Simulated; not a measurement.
# Structure of LaSb

LaSb, cubic, space group Fm3̄m (No. 225), with a = 6.563 Å. Cell and atoms were relaxed with r²SCAN.

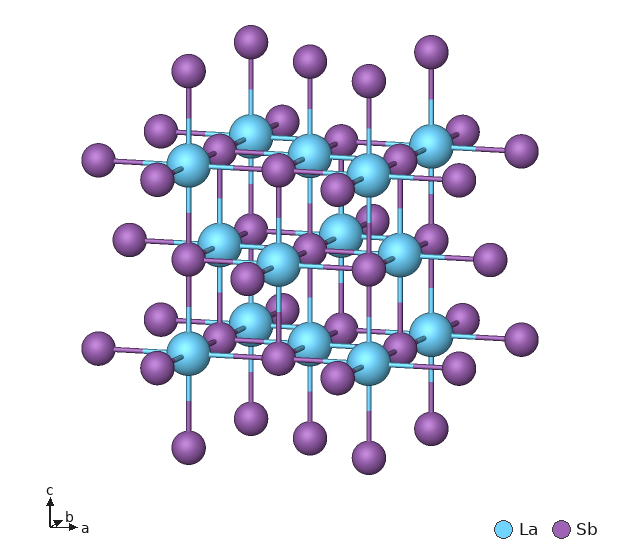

Atoms beyond the cell are drawn where they complete the neighbours of those inside.

**How many Sb atoms surround each La, and how are they arranged?** Six Sb, at the corners of a regular octahedron, 3.28 Å away.

**And seen from Sb: to which atoms is it bound?** To six La.

**Which formula do these two numbers give?** Each La has 6 bonds to Sb and each Sb has 6 to La, so there is 6/6 = 1 Sb for each La: LaSb.

The relaxed cell's volume is 3.4 % larger than the measured one.

The run (cell relaxation, r2SCAN, LaSb, 2 atoms, k-mesh 9×9×9, cutoff 500 eV) took 7.8 s on 4 threads of Arm Neoverse V2, shared host.
